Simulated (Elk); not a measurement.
## Single-point calculation, with input and output: Mo

The run: single-point calculation of Mo (1 atom in the cell). Method and program: DFT, PBEsol, all-electron APW+lo, Dirac cores, scalar-relativistic bands; ground state, no spin polarisation (Elk 11.2.3 (patched build)).

The structure derives from an entry of the Crystallography Open Database.

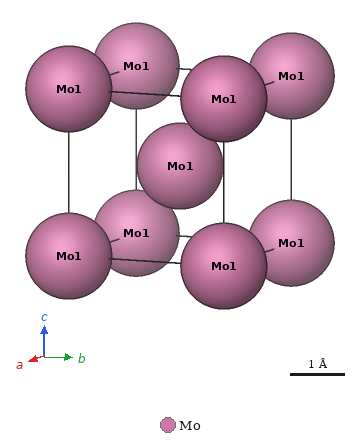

**Figure 1.** The input geometry (spheres-only view of the cell 2 times as large as that of the calculation, set on its symmetry axes, seen slightly off an axis; atoms are numbered from 1 in the order of the input).

**Key numbers**

| quantity | value |
| --- | --- |
| outcome | converged |
| space group (tolerance 0.01 Å) | Im-3m (229) |
| total energy | −4047.435147 hartree |
| Fermi energy | 0.496823 hartree |
| hardware | 1 thread of Arm Neoverse N1, 24 GiB of memory available, shared host |
| wall time | 8.4 s |
| peak memory | 0.05 GiB |

**Input file (elk.in)**
```
tasks
  0

xctype
  22

rgkmax
  7.5

gmaxvr
  14.0

lmaxapw
  9

lmaxo
  7

lmaxi
  2

nrmtscf
  1.5

lradstp
  4

nempty
  5

epspot
  1e-06

epsengy
  0.0001

maxscl
  150

swidth
  0.001

sppath
  './'

avec
  -2.97332343038 2.97332343038 2.97332343038
  2.97332343038 -2.97332343038 2.97332343038
  2.97332343038 2.97332343038 -2.97332343038

atoms
  1
  'Mo.in'
  1
  0.000000000000 0.000000000000 0.000000000000   0.000 0.000 0.000

ngridk
  12 12 12
```

Command:
```bash
OMP_NUM_THREADS=1 elk
```

**Standard output**
```
┌─────────────────────────────────┐
│ Elk code version 11.2.3 started │
└─────────────────────────────────┘

Info(readinput): the functional depends on the density's gradient
 twice the muffin-tin radial points are taken where nrmtscf is not given

┌──────────────────┐
│ Current task : 0 │
└──────────────────┘

┌──────────────────┐
│ Elk code stopped │
└──────────────────┘
```

**INFO.OUT (set-up, first and last loops)**
```
┌─────────────────────────┐
│ Elk code version 11.2.3 │
└─────────────────────────┘

All units are atomic (Hartree, Bohr, etc.)

┌─────────────────────────────────────────────────┐
│ Ground-state run starting from atomic densities │
└─────────────────────────────────────────────────┘

Lattice vectors :
  -2.973323430       2.973323430       2.973323430
   2.973323430      -2.973323430       2.973323430
   2.973323430       2.973323430      -2.973323430

Reciprocal lattice vectors :
  0.3306456518E-16   1.056592977       1.056592977
   1.056592977      0.3306456518E-16   1.056592977
   1.056592977       1.056592977      0.3306456518E-16

Unit cell volume      :    105.1444736
Brillouin zone volume :    2.359136957

Muffin-tin inner radius fraction :   0.1000000000E-01

Nuclei treated as point charges

Species : 1 (Mo)
 parameters loaded from : Mo.in
 name : molybdenum
 nuclear charge    :   -42.00000000
 electronic charge :    42.00000000
 atomic mass :    174887.9214
 muffin-tin radius :    2.370000000
 number of radial points in muffin-tin :    897
 inner part over the whole radius :   0.9603896620E-02
 number on inner part of muffin-tin    :    641
 approximate nuclear radius :   0.8334154960E-04
 number of mesh points to nuclear radius :    332
 atomic positions (lattice), magnetic fields (Cartesian) :
  1 :   0.00000000  0.00000000  0.00000000    0.00000000  0.00000000  0.00000000

Total number of atoms per unit cell :    1
Total muffin-tin volume :    55.76139721
 ratio of muffin-tin to unit cell volume :   0.5303312226

Spin treatment :
 spin-unpolarised

Number of Bravais lattice symmetries :   48
Number of crystal symmetries         :   48
Crystal has inversion symmetry
Real symmetric eigensolver will be used

k-point grid :     12    12    12
k-point offset :    0.000000000       0.000000000       0.000000000
k-point set is reduced with full crystal symmetry group
Total number of k-points :       72

Muffin-tin radius times maximum |G+k| :    7.500000000
 using average radius
Maximum |G+k| for APW functions       :    3.164556962
Maximum (1/2)|G+k|²                   :    5.007210383
Maximum |G| for potential and density :    14.00000000
Constant for pseudocharge density :    8
 order of it for each species :   15
 order of it for pair densities of each species (exact exchange by exxq0 0: 16) :   11
Radial integration step length :    4

G-vector grid sizes :     24    24    24
Number of G-vectors :     4897

Maximum angular momentum used for
 APW functions            :    9
 outer part of muffin-tin :    7
 inner part of muffin-tin :    2

Total nuclear charge    :   -42.00000000
Total core charge       :    28.00000000
Total valence charge    :    14.00000000
Total excess charge     :    0.000000000
Total electronic charge :    42.00000000

Effective Wigner radius, rₛ :   0.8423311285

Number of empty states         :      5
Total number of valence states :     13
Total number of core states    :     28

Third-order local-orbitals added for an l without core states : T
Total number of local-orbitals :     18

Exchange-correlation functional :     22     0     0
 PBEsol, Phys. Rev. Lett. 100, 136406 (2008)
 gradient requirement :    1
 generalised gradient approximation (GGA)

Smearing type :    3
 Fermi-Dirac
Smearing width :   0.1000000000E-02
Effective electronic temperature (K) :    315.7750248

Mixing type :    3
 Broyden mixing, J. Phys. A: Math. Gen. 17, L317 (1984)

Kohn-Sham potential initialised from atomic data

┌──────────────────────────────┐
│ Self-consistent loop started │
└──────────────────────────────┘

┌─────────────────┐
│ Loop number : 1 │
└─────────────────┘

Energies :
 Fermi                       :     0.35169257912876
 sum of occupied eigenvalues :     -2404.4715364961
 electron kinetic            :      4191.7855351761
 core electron kinetic       :      4098.9548621145
 Coulomb                     :     -8118.1784227241
 Coulomb potential           :     -6438.9942876253
 nuclear-nuclear             :     -539.76702794573
 electron-nuclear            :     -8732.7433825807
 Hartree                     :      1154.3319878023
 Madelung                    :     -4898.6812789114
 xc potential                :     -157.26278404689
 exchange                    :     -118.99992504426
 correlation                 :     -2.4932005762228
 electron entropic           :    -0.64281661319424E-04
 total energy                :     -4047.8860774502

Charges :
 core                        :    28.00000000
 valence                     :    14.00000000
 interstitial                :    2.354031451
 muffin-tins (core leakage)
  species : 1 (Mo)
   atom 1                    :    39.64596855     (  0.9924616506E-06)
 total in muffin-tins        :    39.64596855
 total calculated charge     :    42.00028620
 total charge                :    42.00000000
 error                       :   0.2861951367E-03

[... loops left out ...]

┌──────────────────┐
│ Loop number : 15 │
└──────────────────┘

Energies :
 Fermi                       :     0.49682340368868
 sum of occupied eigenvalues :     -2400.9676574633
 electron kinetic            :      4195.7862008824
 core electron kinetic       :      4099.2015447103
 Coulomb                     :     -8121.4945970685
 Coulomb potential           :     -6436.8418031150
 nuclear-nuclear             :     -539.76702794573
 electron-nuclear            :     -8741.8089052517
 Hartree                     :      1160.0813361289
 Madelung                    :     -4903.0736955111
 xc potential                :     -159.91205523075
 exchange                    :     -119.23358419405
 correlation                 :     -2.4931374336081
 electron entropic           :    -0.29093923596564E-04
 total energy                :     -4047.4351469077

Charges :
 core                        :    28.00000000
 valence                     :    14.00000000
 interstitial                :    2.148353465
 muffin-tins (core leakage)
  species : 1 (Mo)
   atom 1                    :    39.85164654     (  0.8334378307E-06)
 total in muffin-tins        :    39.85164654
 total calculated charge     :    42.00025881
 total charge                :    42.00000000
 error                       :   0.2588094941E-03

┌──────────────────────────────┐
│ Self-consistent loop stopped │
└──────────────────────────────┘

Wrote STATE.OUT
```

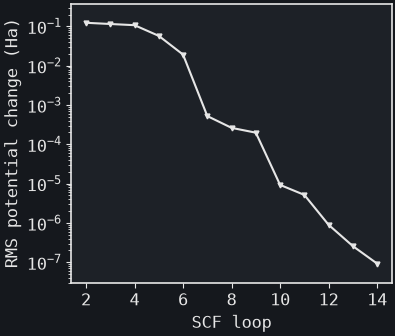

**Figure 2.** Convergence of the self-consistent field: RMS potential change against the SCF loop. The residual falls at every step.
